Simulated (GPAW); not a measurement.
**Optical spectrum of WS2 (Tungstenite), level by level**

How far do the settings move the optical read-outs of WS2 (Tungstenite)? The cell comes from an older database entry, whose edges can differ from later determinations, mostly by under a per cent.

Main program and level: GPAW 26.7.0; DFT, RPBE, plane-wave PAW (GPAW data sets), scalar-relativistic, RPA, optical limit.

The database entry behind the starting cell differs from later determinations by our own check (an axis about 1.4 % long against later determinations), so it need not match the best structure at ambient conditions.

## (1) The structure

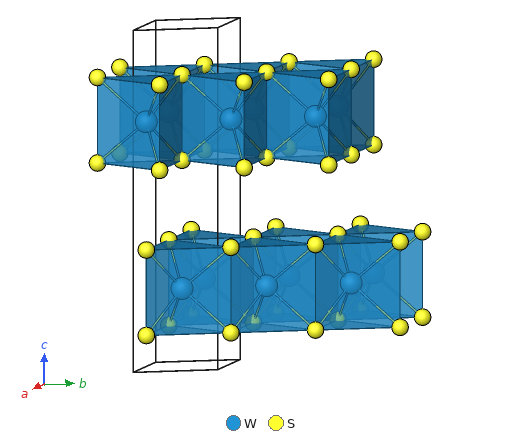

The starting structure, seen slightly off an axis (tungsten blue, sulfur yellow). 2×3×1 cells are drawn. Some periodic images of atoms are drawn too.

## (2) Ground state

First the ground state: is it a metal or has it a gap?

This step: DFT, RPBE, plane-wave PAW (GPAW data sets), scalar-relativistic, ground state (GPAW 26.7.0).

gs.py

```python
from ase import Atoms
from ase.dft.bandgap import bandgap
from gpaw import GPAW, PW, FermiDirac

atoms = Atoms(['W', 'W', 'S', 'S', 'S', 'S'],
              cell=[[3.179999999980, 0.000000000000, 0.000000000000],
                    [-1.589999999990, 2.753960784017, 0.000000000000],
                    [0.000000000000, 0.000000000000, 12.500000000000]],
              scaled_positions=[[0.666666666667, 0.333333333333, 0.750000000000],
                                [0.333333333333, 0.666666666667, 0.250000000000],
                                [0.666666666667, 0.333333333333, 0.375000000000],
                                [0.333333333333, 0.666666666667, 0.875000000000],
                                [0.666666666667, 0.333333333333, 0.125000000000],
                                [0.333333333333, 0.666666666667, 0.625000000000]],
              pbc=[True, True, True])
atoms.calc = GPAW(mode=PW(450), xc='RPBE', kpts={'size': (8, 8, 2), 'gamma': True},
                  occupations=FermiDirac(0.05), maxiter=150, txt='gs.txt')
print('energy (eV)', atoms.get_potential_energy())
print('Fermi level (eV)', atoms.calc.get_fermi_level())
print('valence electrons', atoms.calc.get_number_of_electrons())
print('gap (eV)', bandgap(atoms.calc, output=None)[0])
print('direct gap (eV)', bandgap(atoms.calc, direct=True, output=None)[0])
atoms.calc.write('gs.gpw')
```

Started as:

```console
> OMP_NUM_THREADS=1 python gs.py
```

Numbers of over 12 decimals in the logs are rounded to 6 here.

What it wrote:

```text
__  _  _
 | _ |_)|_||  |
 |__||  | ||/\| - 26.7.0

Versions:
  Python: 3.12.14
  ASE:    3.29.0
  Numpy:  2.5.5
  Scipy:  1.18.1
  Libxc:  7.0.0

Input parameters:
  mode=PW(ecut=450.000000),
  kpts=MonkhorstPack(size=(8, 8, 2), gamma=True),
  maxiter=150,
  occupations=Occupations(name='fermi-dirac', width=0.05, fixmagmom=False),
  xc=XC(name='RPBE')

Diagonalizing LCAO Hamiltonian
Converting LCAO to pw mode

[...]
|         33 |        11.032 |     0.000 |
|        ... |               |           |
|         35 |        13.421 |     0.000 |

Gap: 1.236 eV
Transition (v -> c):
  (s=0, k=0, n=25, [0.00, 0.00, 0.00]) -> (s=0, k=8, n=26, [0.38, -0.12, 0.00])
Direct/indirect transitions are different
Direct gap: 2.187 eV
Transition at: (s=0, k=12, n=25, [0.38, 0.38, 0.00])

--- standard output ---
energy (eV) -41.845169522743
Fermi level (eV) 9.086730
valence electrons 52.0
gap (eV) 1.236340
direct gap (eV) 2.186583
[key lines of the parts left out:]
Converged in 11 steps
Free energy:     -41.845170
dipole moment: (0.000004, 0.000006, 0.000029)  # |e|*Ang
```

Wall time 31 s (1 thread of Arm Neoverse V1, shared host); peak memory 0.19 GiB.

Numbers from this step:

| Property | Result |
| --- | --- |
| energy | -41.85 eV |
| Fermi energy | 9.087 eV |
| gap on the k-mesh | 1.236 eV |
| direct gap on the mesh | 2.187 eV |
| electrons | 52 |

There is a gap, 1.24 eV on this mesh (points off the mesh can give less), so no carriers' term is needed.

## (3) Bands for the response

The response needs many more empty bands than the density does.

This step: DFT, RPBE, plane-wave PAW (GPAW data sets), scalar-relativistic, bands at fixed density (GPAW 26.7.0).

nscf.py

```python
from ase.dft.bandgap import bandgap
from gpaw import GPAW, FermiDirac

calc = GPAW('gs.gpw').fixed_density(kpts={'size': (12, 12, 6), 'gamma': True}, nbands=69, convergence={'bands': 63},
                                    occupations=FermiDirac(0.001), txt='nscf.txt')
print('gap (eV)', bandgap(calc, output=None)[0])
print('direct gap (eV)', bandgap(calc, direct=True, output=None)[0])
print('top band over the Fermi level (eV)', min(calc.get_eigenvalues(kpt=k)[62] for k in range(len(calc.get_ibz_k_points()))) - calc.get_fermi_level())
calc.write('full.gpw', mode='all')
```

Started as:

```console
> OMP_NUM_THREADS=1 python nscf.py
```

What it wrote:

```text
Diagonalizing LCAO Hamiltonian
Converting LCAO to pw mode
convergence criteria:
- Maximum integral of absolute [eigenst]ate change: 4e-08 eV^2 / valence electron
maximum number of iterations: 150

SCF iterations
|iter     |      energy | eigst |  dens |
|iter:   1||             | +2.93 |       |
|iter:   2||             | +1.78 |       |
|iter:   3||             | +0.75 |       |
[...]
|iter:  19||             | -7.18 |       |
|iter:  20||             | -7.40 |       |
|iter:  21||             | -7.63c|       |
SCF steps: 21
  __  _  _
 | _ |_)|_||  |
 |__||  | ||/\| - 26.7.0

Versions:
  Python: 3.12.14
  ASE:    3.29.0
  Numpy:  2.5.5
  Scipy:  1.18.1
  Libxc:  7.0.0

Input parameters:
  mode=PW(ecut=450.000000),
  convergence={'bands': 63},
  gpts=array([16, 16, 63]),
  kpts=MonkhorstPack(size=(12, 12, 6), gamma=True),
  maxiter=150,
  nbands=69,
  occupations=Occupations(name='fermi-dirac', width=0.001, fixmagmom=False),
  parallel={},
  xc=XC(name='RPBE')

--- standard output ---
gap (eV) 1.095990
direct gap (eV) 1.740544
top band over the Fermi level (eV) 17.761674
```

Wall time 7.8 min (1 thread); peak memory 0.5 GiB.

This step gave:

```
gap on the k-mesh      : 1.096 eV
direct gap on the mesh : 1.741 eV
```

## (4) Dielectric function, RPA

Transitions between filled and empty bands, summed over the zone, give the optical response, so mesh, band count and broadening shape it.

The induced potential is part of this response.

This step: DFT, RPBE, plane-wave PAW (GPAW data sets), scalar-relativistic, RPA, optical limit (GPAW 26.7.0).

df.py

```python
from gpaw.response.df import DielectricFunction

df = DielectricFunction('full.gpw', frequencies={'type': 'nonlinear', 'domega0': 0.03, 'omega2': 8},
                        ecut=30,
                        eta=0.1,
                        nbands=63,
                        txt='df.txt')
for direction in ['x', 'z']:
    df.get_dielectric_function(xc='RPA', direction=direction, filename=f'df_{direction}.csv')
```

Started as:

```console
> OMP_NUM_THREADS=1 python df.py
```

What it wrote:

```text
Using integrator: PointIntegrator
NonLinearFrequencyDescriptor(from 0.000 to 97.120 eV, 538 points)
Nonperiodic BCs:  [False False False]
Using integrator: PointIntegrator
NonLinearFrequencyDescriptor(from 0.000 to 97.120 eV, 538 points)
Nonperiodic BCs:  [False False False]

Calculating chi0 body with:
    Ground state adapter containing:
    Number of spins: 1
    Number of kpoints: 864
    Number of irreducible kpoints: 100
    Number of completely occupied states: 26
    Number of partially occupied states: 26

    Linear response parametrization:
    q_c: [0.0, 0.0, 0.0]
[...]
Calculating chi0 optical extensions with:
    Ground state adapter containing:
    Number of spins: 1
    Number of kpoints: 864
    Number of irreducible kpoints: 100
    Number of completely occupied states: 26
    Number of partially occupied states: 26

    Linear response parametrization:
    Number of frequency points: 538
    Planewave cutoff: 30.0
    Number of bands: 63
    Number of planewaves: 53
    Broadening (eta): 0.1
Integrating chi0 head and wings.

Symmetries of q_c:
    Direct symmetries (Uq -> q): 12
    Indirect symmetries (TUq -> q): 0
In total 12 allowed symmetries.

100 groups of equivalent kpoints. 88.425926% reduction.

Integral kind: spectral function wings
```

Wall time 56 s (1 thread); peak memory 0.32 GiB.

Read-outs, printed or worked out from the files:

| Quantity | Value |
| --- | --- |
| electronic dielectric constant ε∞, mean over x, y and z (by symmetry where fewer were run) | 9.854 |
| main peak of Im epsilon, first axis | 2.999 eV |

The Im ε has structure finer than the step of the table below, so its rows give means over 1 eV, whole bins alone (the curve runs from 0 to 17.7 eV). Peaks (eV: height): E ∥ x 3.0: 16.7, 4.7: 13.8; E ∥ z 3.3: 3.26, 10.1: 6.61, 11.6: 7.91, 14.7: 3.16.

Values under the direct gap are tails of Lorentzian lines. Table of Im ε by photon energy; means over each step:

```
photon energy (eV)  E ∥ x   E ∥ z
                 1  0.309  0.0327
                 2   4.53   0.232
                 3   14.9    2.56
                 4   12.3    2.09
                 5   11.2    1.81
                 6   8.26    1.93
                 7   6.44    2.31
                 8   4.31    2.86
                 9   3.71    3.88
                10   3.27    5.51
                11   3.19    5.40
                12   2.82    6.66
                13   2.23    3.35
                14   1.80    2.19
                15   1.50    2.84
                16   1.20    2.68
                17  0.858    1.68
```

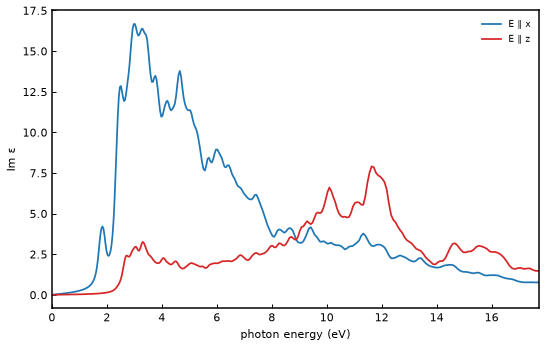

Im ε against photon energy.

## (5) ALDA kernel

ALDA on top of RPA lets exchange and correlation respond too.

This step: DFT, RPBE, plane-wave PAW (GPAW data sets), scalar-relativistic, linear-response TDDFT with the ALDA kernel, optical limit (GPAW 26.7.0).

df.py, as its differences from that of step 4:

```diff
@@ -7,3 +7,3 @@
                         txt='df.txt')
-for direction in ['x', 'z']:
-    df.get_dielectric_function(xc='RPA', direction=direction, filename=f'df_{direction}.csv')
+for direction in ['x']:
+    df.get_dielectric_function(xc='ALDA', direction=direction, filename=f'df_{direction}.csv')
```

Started as:

```console
> OMP_NUM_THREADS=1 python df.py
```

What it wrote:

```text
Using integrator: PointIntegrator
NonLinearFrequencyDescriptor(from 0.000 to 97.120 eV, 538 points)
Nonperiodic BCs:  [False False False]
Using integrator: PointIntegrator
NonLinearFrequencyDescriptor(from 0.000 to 97.120 eV, 538 points)
Nonperiodic BCs:  [False False False]

Calculating chi0 body with:
    Ground state adapter containing:
    Number of spins: 1
    Number of kpoints: 864
    Number of irreducible kpoints: 100
    Number of completely occupied states: 26
    Number of partially occupied states: 26

    Linear response parametrization:
    q_c: [0.0, 0.0, 0.0]
[...]
Calculating chi0 optical extensions with:
    Ground state adapter containing:
    Number of spins: 1
    Number of kpoints: 864
    Number of irreducible kpoints: 100
    Number of completely occupied states: 26
    Number of partially occupied states: 26

    Linear response parametrization:
    Number of frequency points: 538
    Planewave cutoff: 30.0
    Number of bands: 63
    Number of planewaves: 53
    Broadening (eta): 0.1
Integrating chi0 head and wings.

Symmetries of q_c:
    Direct symmetries (Uq -> q): 12
    Indirect symmetries (TUq -> q): 0
In total 12 allowed symmetries.

100 groups of equivalent kpoints. 88.425926% reduction.

Integral kind: spectral function wings
```

Run time: 60 s. Hardware: 1 thread; peak memory 0.66 GiB.

This step gave:

* electronic dielectric constant ε∞ along x: 12.76
* main peak of Im epsilon, first axis: 2.979 eV

The Im ε has structure finer than the step of the table below, so its rows give means over 1 eV, whole bins alone (the curve runs from 0 to 17.7 eV). Peaks (eV: height): base run 3.0: 16.7, 4.7: 13.8; ALDA kernel 3.0: 18.0, 4.7: 14.0.

The runs together. Table of Im ε by photon energy; means over each step:

```
photon energy (eV)  base run  ALDA kernel
                 1     0.309        0.332
                 2      4.53         5.03
                 3      14.9         16.0
                 4      12.3         12.2
                 5      11.2         11.3
                 6      8.26         8.35
                 7      6.44         6.43
                 8      4.31         4.31
                 9      3.71         3.74
                10      3.27         3.38
                11      3.19         3.48
                12      2.82         3.02
                13      2.23         2.40
                14      1.80         1.95
                15      1.50         1.58
                16      1.20         1.30
                17     0.858        0.996
```

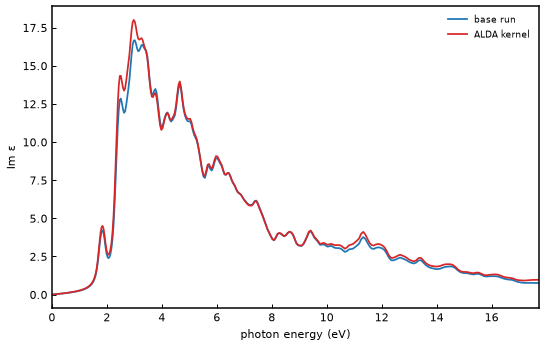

Im ε against photon energy.

ε∞ along x goes from 12.3 to 12.8 and the main peak goes from 3.00 to 2.98 eV, at about the same cost with the bands' step included (this step alone took 60 s, against 56 s). The two runs hold different numbers of directions, so their times don't compare closely.

## (6) Tetrahedron sum

Another way to do the sum over the zone.

This step: DFT, RPBE, plane-wave PAW (GPAW data sets), scalar-relativistic, RPA, optical limit (GPAW 26.7.0).

df.py, as its differences from that of step 5:

```diff
@@ -6,4 +6,5 @@
                         nbands=63,
+                        integrationmode='tetrahedron integration',
                         txt='df.txt')
 for direction in ['x']:
-    df.get_dielectric_function(xc='ALDA', direction=direction, filename=f'df_{direction}.csv')
+    df.get_dielectric_function(xc='RPA', direction=direction, filename=f'df_{direction}.csv')
```

Started as:

```console
> OMP_NUM_THREADS=1 python df.py
```

What it wrote:

```text
Using integrator: TetrahedronIntegrator
NonLinearFrequencyDescriptor(from 0.000 to 97.120 eV, 538 points)
Nonperiodic BCs:  [False False False]
Using integrator: TetrahedronIntegrator
NonLinearFrequencyDescriptor(from 0.000 to 97.120 eV, 538 points)
Nonperiodic BCs:  [False False False]

Calculating chi0 body with:
    Ground state adapter containing:
    Number of spins: 1
    Number of kpoints: 864
    Number of irreducible kpoints: 100
    Number of completely occupied states: 26
    Number of partially occupied states: 26

    Linear response parametrization:
[...]
100 groups of equivalent kpoints. 88.425926% reduction.

Calculating chi0 optical extensions with:
    Ground state adapter containing:
    Number of spins: 1
    Number of kpoints: 864
    Number of irreducible kpoints: 100
    Number of completely occupied states: 26
    Number of partially occupied states: 26

    Linear response parametrization:
    Number of frequency points: 538
    Planewave cutoff: 30.0
    Number of bands: 63
    Number of planewaves: 53
    Broadening (eta): 0.1
Integrating chi0 head and wings.

Symmetries of q_c:
    Direct symmetries (Uq -> q): 12
    Indirect symmetries (TUq -> q): 0
In total 12 allowed symmetries.

100 groups of equivalent kpoints. 88.425926% reduction.
```

It took 69 s on 1 thread; peak memory 0.32 GiB.

This step gave:

* electronic dielectric constant ε∞ along x: 13.04
* main peak of Im epsilon, first axis: 3.091 eV

The tetrahedron sum gives smoother curves; where it departs from the point sum, at least one of the two isn't converged on this mesh.

The Im ε has structure finer than the step of the table below, so its rows give means over 1 eV, whole bins alone (the curve runs from 0 to 17.7 eV). Peaks (eV: height): base run 3.0: 16.7, 4.7: 13.8; tetrahedron sum 3.1: 21.5, 4.9: 13.8.

The runs together. The Im ε by photon energy; means over each step:

| photon energy (eV) | base run | tetrahedron sum |
| --- | --- | --- |
| 1 | 0.309 | 0.298 |
| 2 | 4.53 | 5.01 |
| 3 | 14.9 | 19.0 |
| 4 | 12.3 | 10.1 |
| 5 | 11.2 | 12.5 |
| 6 | 8.26 | 8.80 |
| 7 | 6.44 | 5.58 |
| 8 | 4.31 | 3.68 |
| 9 | 3.71 | 3.53 |
| 10 | 3.27 | 3.37 |
| 11 | 3.19 | 2.88 |
| 12 | 2.82 | 2.86 |
| 13 | 2.23 | 2.34 |
| 14 | 1.80 | 1.85 |
| 15 | 1.50 | 1.67 |
| 16 | 1.20 | 1.28 |
| 17 | 0.858 | 0.878 |

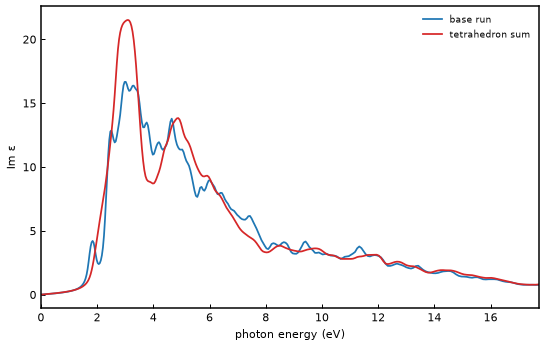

Im ε against photon energy.

ε∞ along x goes from 12.3 to 13.0 and the main peak goes from 3.00 to 3.09 eV, at about the same cost with the bands' step included (this step alone took 69 s, against 56 s). The two runs hold different numbers of directions, so their times don't compare closely.

## (7) Bootstrap kernel with scissors of 1 eV

A long-range kernel whose strength is iterated with ε.

This step: DFT, RPBE, plane-wave PAW (GPAW data sets), scalar-relativistic, linear-response TDDFT with the bootstrap kernel, optical limit (GPAW 26.7.0).

df.py

```python
from gpaw.response.df import DielectricFunction

df = DielectricFunction('full.gpw', frequencies={'type': 'nonlinear', 'domega0': 0.03, 'omega2': 8},
                        ecut=30,
                        eta=0.1,
                        nbands=63,
                        eshift=1,
                        txt='df.txt')
for direction in ['x']:
    df.get_dielectric_function(xc='Bootstrap', direction=direction, filename=f'df_{direction}.csv')
```

Started as:

```console
> OMP_NUM_THREADS=1 python df.py
```

What it wrote:

```text
Using integrator: PointIntegrator
NonLinearFrequencyDescriptor(from 0.000 to 97.120 eV, 538 points)
Nonperiodic BCs:  [False False False]
Using integrator: PointIntegrator
NonLinearFrequencyDescriptor(from 0.000 to 97.120 eV, 538 points)
Nonperiodic BCs:  [False False False]

Calculating chi0 body with:
    Ground state adapter containing:
    Number of spins: 1
    Number of kpoints: 864
    Number of irreducible kpoints: 100
    Number of completely occupied states: 26
    Number of partially occupied states: 26

    Linear response parametrization:
    q_c: [0.0, 0.0, 0.0]
[...]
Calculating chi0 optical extensions with:
    Ground state adapter containing:
    Number of spins: 1
    Number of kpoints: 864
    Number of irreducible kpoints: 100
    Number of completely occupied states: 26
    Number of partially occupied states: 26

    Linear response parametrization:
    Number of frequency points: 538
    Planewave cutoff: 30.0
    Number of bands: 63
    Number of planewaves: 53
    Broadening (eta): 0.1
Integrating chi0 head and wings.

Symmetries of q_c:
    Direct symmetries (Uq -> q): 12
    Indirect symmetries (TUq -> q): 0
In total 12 allowed symmetries.

100 groups of equivalent kpoints. 88.425926% reduction.

Integral kind: spectral function wings
```

It took 56 s on 1 thread; peak memory 0.32 GiB.

This step gave:

```
electronic dielectric constant ε∞ along x : 10.96
main peak of Im epsilon, first axis       : 3.948 eV
```

The Im ε has structure finer than the step of the table below, so its rows give means over 1 eV, whole bins alone (the curve runs from 0 to 17.7 eV). Peaks (eV: height): base run 3.0: 16.7, 4.7: 13.8; bootstrap kernel with scissors of 1 eV 3.9: 20.5, 5.6: 14.0.

The runs together. Table of Im ε by photon energy; means over each step:

```csv
photon energy (eV),base run,bootstrap kernel with scissors of 1 eV
1,0.309,0.111
2,4.53,0.452
3,14.9,6.49
4,12.3,18.1
5,11.2,12.8
6,8.26,11.0
7,6.44,8.00
8,4.31,6.11
9,3.71,4.09
10,3.27,3.58
11,3.19,3.15
12,2.82,3.11
13,2.23,2.72
14,1.80,2.16
15,1.50,1.74
16,1.20,1.46
17,0.858,1.17
```

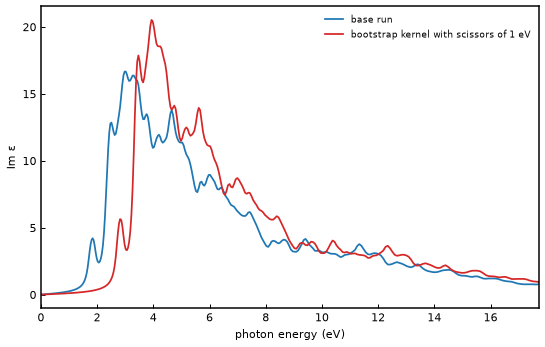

Im ε, plotted against photon energy.

ε∞ along x goes from 12.3 to 11.0 and the main peak goes from 3.00 to 3.95 eV, at about the same cost with the bands' step included (this step alone took 56 s, against 56 s). Kernel and scissors change together here, so their effects are mixed. The two runs hold different numbers of directions, so their times don't compare closely.

[end of part 1 of 2]

[Machine, clock and banner lines and Python warnings are left out of the logs.]

[Logs are printed without paths, hosts, clocks, repeated set-up lines and the standing remarks that a program may print on its own settings, such as how far it seeks lower states.]

[Hosts, paths, dates, database ids (printed as entryN), source tags and the programs' standing remarks are cut or masked in the printed files.]
